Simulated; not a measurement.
System: YNb3N, space group Pm-3m (No. 221), 5 atoms in the cell.

```yaml
crystal:
  lattice:
    - [4.41157, 0.00000, 0.00000]
    - [0.00000, 4.41157, 0.00000]
    - [0.00000, 0.00000, 4.41157]
  atoms:
    - { symbol: Y, position: [0.00000, 0.00000, 0.00000] }
    - { symbol: Nb, position: [0.50000, 0.50000, 0.00000] }
    - { symbol: Nb, position: [0.00000, 0.50000, 0.50000] }
    - { symbol: Nb, position: [0.50000, 0.00000, 0.50000] }
    - { symbol: N, position: [0.50000, 0.50000, 0.50000] }
```

DFT PBE, scalar-relativistic, plane waves, PAW, no spin polarisation, 8×8×8 k mesh, 420 eV cutoff.

What does the calculation give for the electronic structure? The path is Γ–X–M–Γ–R–X|R–M.

A metal: 3 bands cross the Fermi level along this path. Bands cross the Fermi level on every line of the path. At Γ the nearest levels lie 2.88 eV below and 0.37 eV above the Fermi level. The density of states at the Fermi level is about 4.7 per eV and cell (mean within 0.25 eV), or 0.94 per atom.

The structure is an invented one, so it need not be a known or stable phase. The electron count is odd and the run has no spin polarisation, so a magnetic state may lie lower.

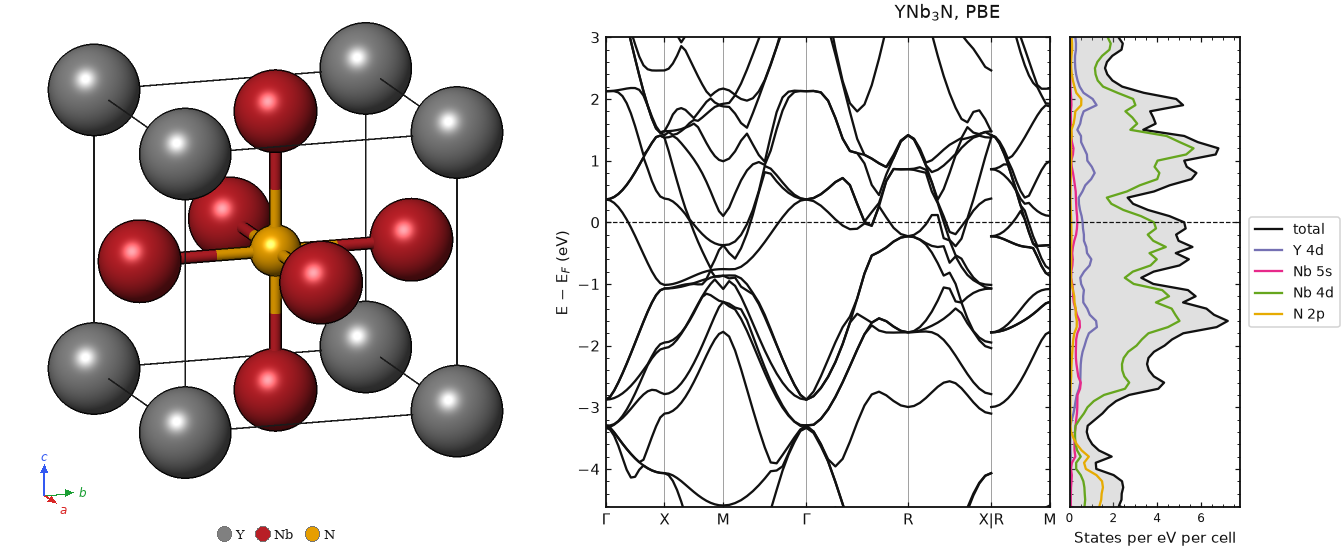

Band structure and density of states, beside the structure. Energies are counted from the Fermi level. The partial curves are projected on Löwdin-orthogonalised atomic shells.

The PBE single point behind this (5 atoms in its input) took 44 s on one thread of Intel Xeon Platinum 8488C (Sapphire Rapids), with a peak memory of 0.51 GiB. Command: `dft run input.yaml --threads 1 --pin off --max-ram 2048MiB --backend cpu --events-out ev --progress --plain --runs-dir out`. The host was shared with other jobs. The program was a development build.
